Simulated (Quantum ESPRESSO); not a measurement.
# Bands by layer and vacuum level of bilayer MgCl2, part 5 of 5

Wanted: the bands by layer, the work function or ionisation potential, and valence spectra of bilayer MgCl2.

Quantum ESPRESSO 7.5; DFT, PBEsol, plane waves, ultrasoft GBRV pseudopotentials, scalar-relativistic.

So far. Step 2 (The crystal that the slab is cut from): At this level the gap is 4.77 eV on the k-mesh of the self-consistent run, which can miss the band edges.

### 7. Bands by layer

The bands are solved at chosen points on the fixed potential, and their plane-wave coefficients give each state's share by layer.

Input file bands.in:

```
&control
  calculation = 'bands'
  prefix = 'pes'
  outdir = './tmp'
  pseudo_dir = './pp'
  verbosity = 'high'
/
&system
  ibrav = 0
  nat = 6
  ntyp = 2
  ecutwfc = 40.0
  ecutrho = 200.0
  occupations = 'smearing'
  nbnd = 35
  smearing = 'fd'
  degauss = 0.00147
/
&electrons
  conv_thr = 3.6e-08
  mixing_beta = 0.3
  electron_maxstep = 120
  mixing_mode = 'local-TF'
  diago_full_acc = .true.
/
ATOMIC_SPECIES
Cl 35.4500 cl_pbesol_v1.4.uspp.F.UPF
Mg 24.3050 mg_pbesol_v1.4.uspp.F.UPF
CELL_PARAMETERS angstrom
 3.933483200 0.000000000 0.000000000
 0.000000000 3.933483200 0.000000000
 0.000000000 0.000000000 23.326279140
ATOMIC_POSITIONS crystal
Cl 0.000000000 0.500000000 0.660904870
Mg 0.500000000 0.500000000 0.605099680
Cl 0.500000000 0.000000000 0.549782470
Cl 0.000000000 0.500000000 0.450217530
Mg 0.500000000 0.500000000 0.394900310
Cl 0.500000000 0.000000000 0.339095130
K_POINTS crystal
48
 0.50000000 0.50000000 0.00000000 1
 0.47500000 0.47500000 0.00000000 1
 0.45000000 0.45000000 0.00000000 1
 0.42500000 0.42500000 0.00000000 1
 0.40000000 0.40000000 0.00000000 1
 0.37500000 0.37500000 0.00000000 1
 ! [... 40 more points ...]
 0.50000000 0.42857143 0.00000000 1
 0.50000000 0.46428571 0.00000000 1
```

Run with:

```sh
> OMP_NUM_THREADS=1 mpirun -n 4 pw.x -nk 4 -in bands.in > bands.out
```

The program printed:

```text
[banner, memory and clock lines left out]
Program PWSCF v.7.5 starts

          URL

     Atomic positions and unit cell read from directory:
     ./tmp/pes.save/

     Message from routine setup:
     using ibrav=0 with symmetry is DISCOURAGED, use correct ibrav instead

     G-vector sticks info

     bravais-lattice index     =            0
     lattice parameter (alat)  =       7.4332  a.u.
     unit-cell volume          =    2435.5479 (a.u.)^3
     number of atoms/cell      =            6
     number of atomic types    =            2
     number of electrons       =        48.00
     number of Kohn-Sham states=           35
     kinetic-energy cutoff     =      40.0000  Ry
     charge density cutoff     =     200.0000  Ry
     Exchange-correlation= SLA  PW   PSX  PSC
                           (   1   4  10   8   0   0   0)

     celldm(1)=   7.433206  celldm(2)=   0.000000  celldm(3)=   0.000000
     celldm(4)=   0.000000  celldm(5)=   0.000000  celldm(6)=   0.000000

     crystal axes: (cart. coord. in units of alat)
               a(1) = (   1.000000   0.000000   0.000000 )
               a(2) = (   0.000000   1.000000   0.000000 )
               a(3) = (   0.000000   0.000000   5.930184 )

     reciprocal axes: (cart. coord. in units 2 pi/alat)
               b(1) = (  1.000000  0.000000  0.000000 )
               b(2) = (  0.000000  1.000000  0.000000 )
               b(3) = (  0.000000  0.000000  0.168629 )

     PseudoPot. # 1 for Cl read from file:
     ./pp/cl_pbesol_v1.4.uspp.F.UPF
     Pseudo is Ultrasoft + core correction, Zval =  7.0
     Generated by new atomic code, or converted to UPF format
     Using radial grid of  909 points,  6 beta functions with:
                l(1) =   0
                l(2) =   0
                l(3) =   1
                l(4) =   1
                l(5) =   2
                l(6) =   2
     Q(r) pseudized with  8 coefficients,  rinner =    1.300   1.300   1.300
                                                       1.300   1.300

     PseudoPot. # 2 for Mg read from file:
     ./pp/mg_pbesol_v1.4.uspp.F.UPF
     Pseudo is Ultrasoft, Zval = 10.0
     Generated by new atomic code, or converted to UPF format
     Using radial grid of  821 points,  7 beta functions with:
                l(1) =   0
                l(2) =   0
                l(3) =   0
                l(4) =   1
                l(5) =   1
                l(6) =   2
                l(7) =   2
     Q(r) pseudized with  8 coefficients,  rinner =    1.200   1.200   1.200
                                                       1.200   1.200

     atomic species   valence    mass     pseudopotential
     Cl                7.00    35.45000     Cl( 1.00)
     Mg               10.00    24.30500     Mg( 1.00)

      8 Sym. Ops. (no inversion) found

                                    s                        frac. trans.

      isym =  1     identity

 cryst.   s( 1) = (     1          0          0      )
                  (     0          1          0      )
                  (     0          0          1      )

 cart.    s( 1) = (  1.0000000  0.0000000  0.0000000 )
                  (  0.0000000  1.0000000  0.0000000 )
                  (  0.0000000  0.0000000  1.0000000 )

      isym =  2     180 deg rotation - cart. axis [0,0,1]

 cryst.   s( 2) = (    -1          0          0      )
                  (     0         -1          0      )
                  (     0          0          1      )

 cart.    s( 2) = ( -1.0000000  0.0000000  0.0000000 )
                  (  0.0000000 -1.0000000  0.0000000 )
                  (  0.0000000  0.0000000  1.0000000 )

      isym =  3     180 deg rotation - cart. axis [1,1,0]

 cryst.   s( 3) = (     0          1          0      )
                  (     1          0          0      )
                  (     0          0         -1      )

 cart.    s( 3) = (  0.0000000  1.0000000  0.0000000 )
                  (  1.0000000  0.0000000  0.0000000 )
                  (  0.0000000  0.0000000 -1.0000000 )

      isym =  4     180 deg rotation - cart. axis [1,-1,0]

 cryst.   s( 4) = (     0         -1          0      )
                  (    -1          0          0      )
                  (     0          0         -1      )

 cart.    s( 4) = (  0.0000000 -1.0000000  0.0000000 )
                  ( -1.0000000  0.0000000  0.0000000 )
                  (  0.0000000  0.0000000 -1.0000000 )

      isym =  5     inv. 180 deg rotation - cart. axis [0,1,0]

 cryst.   s( 5) = (     1          0          0      )
[...]
cart.    s( 5) = (  1.0000000  0.0000000  0.0000000 )
[...]
isym =  6     inv. 180 deg rotation - cart. axis [1,0,0]

 cryst.   s( 6) = (    -1          0          0      )
[...]
cart.    s( 6) = ( -1.0000000  0.0000000  0.0000000 )
[...]
isym =  7     inv.  90 deg rotation - cart. axis [0,0,-1]

 cryst.   s( 7) = (     0          1          0      )
                  (    -1          0          0      )
                  (     0          0         -1      )

 cart.    s( 7) = (  0.0000000 -1.0000000  0.0000000 )
                  (  1.0000000  0.0000000  0.0000000 )
                  (  0.0000000  0.0000000 -1.0000000 )

      isym =  8     inv.  90 deg rotation - cart. axis [0,0,1]

 cryst.   s( 8) = (     0         -1          0      )
                  (     1          0          0      )
                  (     0          0         -1      )

 cart.    s( 8) = (  0.0000000  1.0000000  0.0000000 )
                  ( -1.0000000  0.0000000  0.0000000 )
                  (  0.0000000  0.0000000 -1.0000000 )

   Cartesian axes

     site n.     atom                  positions (alat units)
         1        Cl     tau(   1) = (   0.0000000   0.5000000   3.9192875  )
         2        Mg     tau(   2) = (   0.5000000   0.5000000   3.5883524  )
         3        Cl     tau(   3) = (   0.5000000   0.0000000   3.2603112  )
         4        Cl     tau(   4) = (   0.0000000   0.5000000   2.6698728  )
         5        Mg     tau(   5) = (   0.5000000   0.5000000   2.3418315  )
         6        Cl     tau(   6) = (   0.5000000   0.0000000   2.0108965  )

   Crystallographic axes

     site n.     atom                  positions (cryst. coord.)
         1        Cl     tau(   1) = (  0.0000000  0.5000000  0.6609049  )
         2        Mg     tau(   2) = (  0.5000000  0.5000000  0.6050997  )
         3        Cl     tau(   3) = (  0.5000000  0.0000000  0.5497825  )
         4        Cl     tau(   4) = (  0.0000000  0.5000000  0.4502175  )
         5        Mg     tau(   5) = (  0.5000000  0.5000000  0.3949003  )
         6        Cl     tau(   6) = (  0.5000000  0.0000000  0.3390951  )

[...]
k(    7) = (   0.3500000   0.3500000   0.0000000), wk =   0.0416667
        k(    8) = (   0.3250000   0.3250000   0.0000000), wk =   0.0416667
        k(    9) = (   0.3000000   0.3000000   0.0000000), wk =   0.0416667
        k(   10) = (   0.2750000   0.2750000   0.0000000), wk =   0.0416667
        k(   11) = (   0.2500000   0.2500000   0.0000000), wk =   0.0416667
        k(   12) = (   0.2250000   0.2250000   0.0000000), wk =   0.0416667
        k(   13) = (   0.2000000   0.2000000   0.0000000), wk =   0.0416667
        k(   14) = (   0.1750000   0.1750000   0.0000000), wk =   0.0416667
        k(   15) = (   0.1500000   0.1500000   0.0000000), wk =   0.0416667
        k(   16) = (   0.1250000   0.1250000   0.0000000), wk =   0.0416667
[...]
cryst. coord.
[...]
k(   41) = (   0.5000000   0.2142857   0.0000000), wk =   0.0416667
        k(   42) = (   0.5000000   0.2500000   0.0000000), wk =   0.0416667
        k(   43) = (   0.5000000   0.2857143   0.0000000), wk =   0.0416667
        k(   44) = (   0.5000000   0.3214286   0.0000000), wk =   0.0416667
        k(   45) = (   0.5000000   0.3571429   0.0000000), wk =   0.0416667
        k(   46) = (   0.5000000   0.3928571   0.0000000), wk =   0.0416667
        k(   47) = (   0.5000000   0.4285714   0.0000000), wk =   0.0416667
        k(   48) = (   0.5000000   0.4642857   0.0000000), wk =   0.0416667

     Dense  grid:   116283 G-vectors     FFT dimensions: (  36,  36, 200)

     Smooth grid:    83057 G-vectors     FFT dimensions: (  30,  30, 180)

     Dynamical RAM for                 wfc:       5.56 MB

     Dynamical RAM for     wfc (w. buffer):       5.56 MB

     Dynamical RAM for           str. fact:       3.55 MB

     Dynamical RAM for           local pot:       0.00 MB

     Dynamical RAM for          nlocal pot:      17.46 MB

     Dynamical RAM for                qrad:       3.03 MB

     Dynamical RAM for          rho,v,vnew:      11.26 MB

     Dynamical RAM for           G-vectors:       7.29 MB

     Dynamical RAM for          h,s,v(r/c):       0.22 MB

     Dynamical RAM for          <psi|beta>:       0.06 MB

     Dynamical RAM for                 psi:      11.11 MB

     Dynamical RAM for                hpsi:      11.11 MB

     Dynamical RAM for                spsi:      11.11 MB

     Dynamical RAM for      wfcinit/wfcrot:      11.14 MB

     Dynamical RAM for           addusdens:      94.04 MB

     The potential is recalculated from file :
     ./tmp/pes.save/charge-density

     negative rho (up, down):  6.131E-02 0.000E+00
     Starting wfcs are   26 randomized atomic wfcs +    9 random wfcs

     Band Structure Calculation
     Davidson diagonalization with overlap

     Computing kpt #:     1  of    12 on this pool

     Computing kpt #:     2  of    12 on this pool

     Computing kpt #:     3  of    12 on this pool

     Computing kpt #:     4  of    12 on this pool

     Computing kpt #:     5  of    12 on this pool

     Computing kpt #:     6  of    12 on this pool

     Computing kpt #:     7  of    12 on this pool

     Computing kpt #:     8  of    12 on this pool

     Computing kpt #:     9  of    12 on this pool

     Computing kpt #:    10  of    12 on this pool

     Computing kpt #:    11  of    12 on this pool

     Computing kpt #:    12  of    12 on this pool

     ethr =  7.50E-11,  avg # of iterations = 64.2

     End of band structure calculation

          k = 0.5000 0.5000 0.0000 ( 10372 PWs)   bands (ev):

   -77.3471 -77.3471 -44.3283 -44.3283 -44.3049 -44.3049 -44.3023 -44.3023
   -16.9433 -16.9433 -16.8703 -16.8703  -7.4379  -7.0841  -6.2950  -5.8936
    -5.8852  -5.5036  -5.4021  -5.4021  -5.1897  -5.1897  -4.9297  -4.4979
     2.3921   2.3921   3.1984   3.1984   3.8412   4.4107   5.1177   5.6228
     6.3482   7.0246   7.3041

          k = 0.4750 0.4750 0.0000 ( 10368 PWs)   bands (ev):

   -77.3471 -77.3471 -44.3283 -44.3283 -44.3049 -44.3049 -44.3023 -44.3023
   -16.9460 -16.9436 -16.8718 -16.8716  -7.4300  -7.0803  -6.2970  -5.8960
    -5.8813  -5.5346  -5.4059  -5.3621  -5.1921  -5.1883  -4.9168  -4.4964
     2.4054   2.4120   3.2068   3.2100   3.8567   4.4065   5.1294   5.6176
     6.3036   6.9611   7.2017

          k = 0.4500 0.4500 0.0000 ( 10386 PWs)   bands (ev):

   -77.3471 -77.3471 -44.3283 -44.3283 -44.3049 -44.3049 -44.3023 -44.3023
   -16.9545 -16.9448 -16.8762 -16.8754  -7.4064  -7.0687  -6.3029  -5.9031
    -5.8695  -5.5811  -5.4164  -5.2891  -5.1975  -5.1837  -4.8814  -4.4920
     2.4445   2.4710   3.2331   3.2443   3.9014   4.3932   5.1634   5.6036
     6.1729   6.7736   6.9388

          k = 0.4250 0.4250 0.0000 ( 10366 PWs)   bands (ev):

   -77.3471 -77.3471 -44.3283 -44.3283 -44.3048 -44.3048 -44.3022 -44.3022
   -16.9689 -16.9477 -16.8823 -16.8809  -7.3674  -7.0494  -6.3122  -5.9151
    -5.8495  -5.6189  -5.4316  -5.2131  -5.2018  -5.1697  -4.8307  -4.4854
     2.5065   2.5666   3.2803   3.2996   3.9697   4.3687   5.2163   5.5851
     5.9713   6.5021   6.6446

          k = 0.4000 0.4000 0.0000 ( 10376 PWs)   bands (ev):

[...]
5.7298   6.2039   6.3431

          k = 0.3750 0.3750 0.0000 ( 10382 PWs)   bands (ev):

[...]
5.5440   5.9216   6.0426

          k = 0.3500 0.3500 0.0000 ( 10402 PWs)   bands (ev):

[...]
5.5159   5.7159   5.7588

          k = 0.3250 0.3250 0.0000 ( 10406 PWs)   bands (ev):

[...]
5.4526   5.6279   5.6605

          k = 0.3000 0.3000 0.0000 ( 10414 PWs)   bands (ev):

[...]
5.2216   5.6760   5.7030

          k = 0.2750 0.2750 0.0000 ( 10419 PWs)   bands (ev):

[...]
5.0754   5.5783   5.6786

          k = 0.2500 0.2500 0.0000 ( 10437 PWs)   bands (ev):

[...]
5.0519   5.4167   5.5589

          k = 0.2250 0.2250 0.0000 ( 10405 PWs)   bands (ev):

[...]
5.0716   5.2851   5.5184

          k = 0.2000 0.2000 0.0000 ( 10425 PWs)   bands (ev):

[...]
5.1016   5.2076   5.5367

          k = 0.1750 0.1750 0.0000 ( 10447 PWs)   bands (ev):

[...]
5.1082   5.2901   5.5826

          k = 0.1500 0.1500 0.0000 ( 10453 PWs)   bands (ev):

[...]
5.0773   5.4761   5.6250

          k = 0.1250 0.1250 0.0000 ( 10459 PWs)   bands (ev):

[...]
5.0205   5.6394   5.6667

[...]
k = 0.5000 0.2143 0.0000 ( 10376 PWs)   bands (ev):

[...]
5.6167   5.6296   5.8386

          k = 0.5000 0.2500 0.0000 ( 10372 PWs)   bands (ev):

[...]
5.5708   5.6588   5.9677

          k = 0.5000 0.2857 0.0000 ( 10368 PWs)   bands (ev):

[...]
5.5389   5.7114   6.1367

          k = 0.5000 0.3214 0.0000 ( 10370 PWs)   bands (ev):

[...]
5.7593   5.8978   6.3402

          k = 0.5000 0.3571 0.0000 ( 10348 PWs)   bands (ev):

[...]
5.8891   6.2308   6.5713

          k = 0.5000 0.3929 0.0000 ( 10350 PWs)   bands (ev):

[...]
6.0389   6.5400   6.8156

          k = 0.5000 0.4286 0.0000 ( 10374 PWs)   bands (ev):

   -77.3471 -77.3471 -44.3283 -44.3283 -44.3049 -44.3048 -44.3023 -44.3022
   -16.9509 -16.9478 -16.8777 -16.8747  -7.4066  -7.0705  -6.2995  -5.9015
    -5.8718  -5.6027  -5.3642  -5.3173  -5.1960  -5.1876  -4.8809  -4.4915
     2.4551   2.4643   3.2275   3.2510   3.9034   4.3889   5.1642   5.5982
     6.1891   6.7908   7.0450

          k = 0.5000 0.4643 0.0000 ( 10366 PWs)   bands (ev):

   -77.3471 -77.3471 -44.3283 -44.3283 -44.3049 -44.3049 -44.3023 -44.3023
   -16.9452 -16.9444 -16.8722 -16.8714  -7.4299  -7.0803  -6.2968  -5.8959
    -5.8814  -5.5384  -5.3920  -5.3720  -5.1915  -5.1892  -4.9165  -4.4963
     2.4079   2.4102   3.2056   3.2116   3.8571   4.4061   5.1296   5.6172
     6.3042   6.9621   7.2257

     XML data file, pseudopotentials, collected wavefunctions

                                        0.00s GPU  (     762 calls)
```

Run time: 74 s. Hardware: 4 MPI ranks of Arm Neoverse V2, shared host.

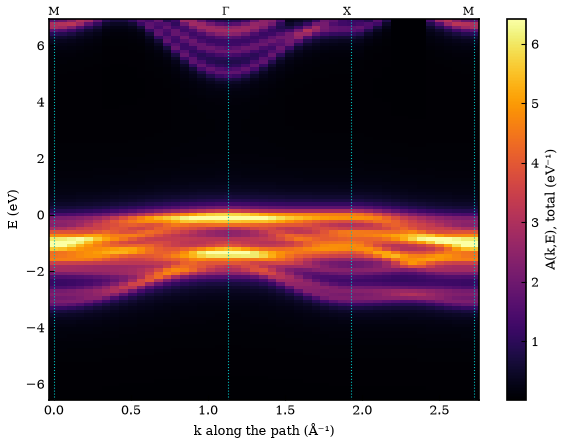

A(k,E), total over k along the path and E. Zero: valence-band maximum.

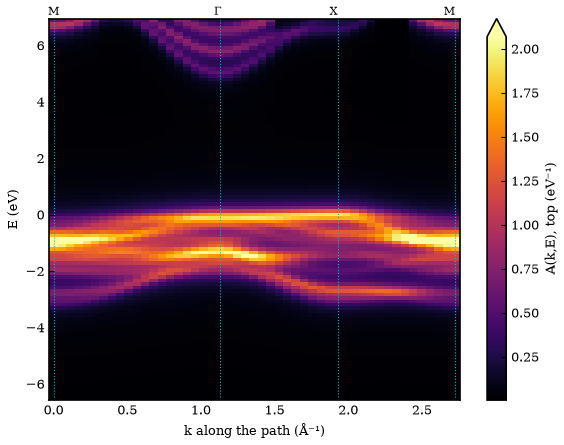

A(k,E), top over k along the path and E. Zero: valence-band maximum.

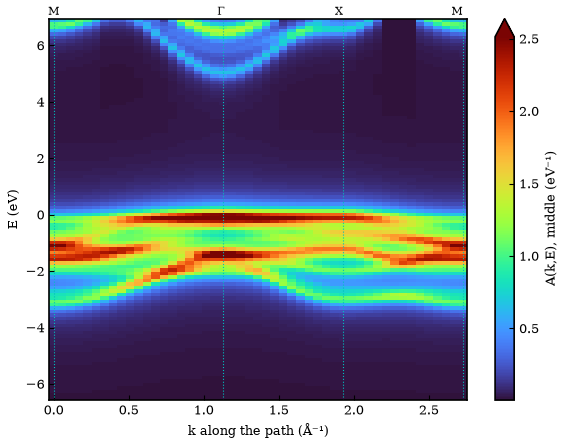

A(k,E), middle over k along the path and E. Zero: valence-band maximum.

Peaks of A(k,E) at the labelled points: for each region the eleven nearest the zero at most, each over 6 % of that point's highest, and the highest may be left out; weight and spread sum the levels within three half widths or 0.3 eV, so near peaks share levels. Peaks of the spectral function, the first 40 of 50 rows:

```tsv
point	weight on	E (eV)	A (1/eV)	weight near the peak	rms spread of levels (eV)
M	total	-3.09	2.194	2	0.177
M	total	-2.79	2.297	2	0.177
M	total	-1.55	4.722	6	0.326
M	total	-1.07	6.846	8	0.315
M	total	-0.21	2.469	2	0.216
M	total	6.71	3.195	2	0
M	top	-2.77	0.743	0.568	0.171
M	top	-1.95	0.885	0.778	0.202
M	top	-1.55	1.177	1.587	0.346
M	top	-0.91	2.265	2.076	0.191
M	top	6.71	1.044	0.654	0
M	middle	-3.11	1.105	0.864	0.167
M	middle	-1.55	2.369	2.827	0.299
M	middle	-1.09	2.69	3.006	0.307
M	middle	-0.19	1.195	0.848	0.198
M	middle	6.71	1.106	0.692	0
Γ	total	-1.37	6.581	6	0.241
Γ	total	-0.11	6.694	5	0.124
Γ	total	5.05	1.777	1	0
Γ	total	5.79	1.945	1	0
Γ	total	6.51	2.777	2	0.093
Γ	top	-1.31	2.024	1.905	0.259
Γ	top	-0.11	1.909	1.426	0.126
Γ	top	5.05	0.559	0.309	0
Γ	top	5.79	0.797	0.442	0
Γ	top	6.57	0.738	0.51	0.09
Γ	middle	-1.43	2.937	2.646	0.291
Γ	middle	-0.11	2.876	2.149	0.121
Γ	middle	5.05	0.657	0.382	0
Γ	middle	5.83	0.35	0.114	0
Γ	middle	6.47	1.342	0.977	0.09
X	total	-2.97	2.24	2	0.165
X	total	-2.69	2.346	2	0.165
X	total	-1.99	2.351	2	0.263
X	total	-1.17	4.917	6	0.304
X	total	-0.67	4.697	6	0.368
X	total	-0.07	5.003	5	0.287
X	total	6.59	1.794	2	0.273
X	top	-2.67	1.281	0.936	0.144
X	top	-1.99	0.534	0.502	0.254
```

States with weight above 0.08 nearest the zero at M of the zone, within the window kept, -3.1 to 7.2 eV (levels that the program groups as degenerate share a row):

```tsv
E (eV)	weight, total	weight, top	weight, middle
-3.12	1.00	0.21	0.57
-2.77	1.00	0.35	0.29
-1.98	1.00	0.36	0.28
-1.58	1.00	0.23	0.54
-1.57	1.00	0.19	0.62
-1.19	1.00	0.37	0.25
-1.08	2.00	0.43	1.13
-0.87	2.00	0.90	0.21
-0.61	1.00	0.37	0.26
-0.18	1.00	0.20	0.59
```

States with weight above 0.08 nearest the zero at Γ of the zone, within the window kept, -3.1 to 7.2 eV (levels that the program groups as degenerate share a row):

```tsv
E (eV)	weight, total	weight, top	weight, middle
-2.02	1.00	0.27	0.46
-1.72	1.00	0.37	0.26
-1.44	2.00	0.26	1.48
-1.29	2.00	0.88	0.23
-0.92	1.00	0.39	0.22
-0.36	1.00	0.30	0.40
-0.14	2.00	0.56	0.88
-0.02	2.00	0.56	0.87
5.04	1.00	0.31	0.38
5.79	1.00	0.44	0.11
```

States with weight above 0.08 nearest the zero at X of the zone, within the window kept, -3.1 to 7.2 eV (levels that the program groups as degenerate share a row):

```tsv
E (eV)	weight, total	weight, top	weight, middle
-2.00	1.00	0.19	0.54
-1.48	1.00	0.32	0.23
-1.23	1.00	0.14	0.85
-1.15	1.00	0.00	0.00
-0.95	1.00	0.20	0.28
-0.67	1.00	0.41	0.23
-0.62	1.00	0.20	0.43
-0.14	1.00	0.22	0.53
-0.06	1.00	0.01	0.87
0.00	1.00	0.99	0.01
```

### 8. Summary of results

```json
{
  "ionisation potential": "8.05 eV",
  "electron affinity (Kohn–Sham)": "3.01 eV"
}
```

What this shows: The valence top of bilayer MgCl2 lies 8.05 eV below the vacuum and the lowest empty level 3.01 eV. The gap on the path is nearly direct (the least direct gap, at Γ, is within 0.03 eV). The scalar-relativistic gap is 0.27 eV wider than in the crystal as given, the usual direction, since the bands that disperse along the stacking narrow in few sheets; relaxation of the sheet may add to it. At 21.2 eV the valence spectrum has its highest listed peaks within 10.8 eV at 0.2 eV (Cl 3p), 0.8 eV (Cl 3p), 1.4 eV (Cl 3p) and 2.7 eV (Cl 3p). At 1486.7 eV the valence spectrum has its highest listed peaks within 13 eV at 0.2 eV (Cl 3p), 1.4 eV (Cl 3p) and 12.7 eV (Cl 3s). The shell named is the one with most of the intensity, cross sections included, not always the one with most states there. In the main run, from 1486.7 eV towards hard X-rays the Cl 3s share grows by 32 points, as its cross section falls more slowly with photon energy than those of the shells it gains on. The structure comes from a computed Materials Project entry, not from a measurement. The in-plane lattice is the parent's, not this functional's own, and band edges are sensitive to such strain. The affinity uses the Kohn–Sham gap, which is too small, so the true affinity is lower and the true ionisation potential usually higher.

[Logs are printed without paths, hosts, clocks, repeated set-up lines and the standing remarks that a program may print on its own settings, such as how far it seeks lower states.]

[Hosts, paths, dates, database ids (printed as entryN), source tags and the programs' standing remarks are cut or masked in the printed files.]

[Maps of the electrostatic potential energy from the unnamed code leave out the sawtooth potential of an applied field or a dipole correction, so their vacuum need not be flat; work functions include it.]
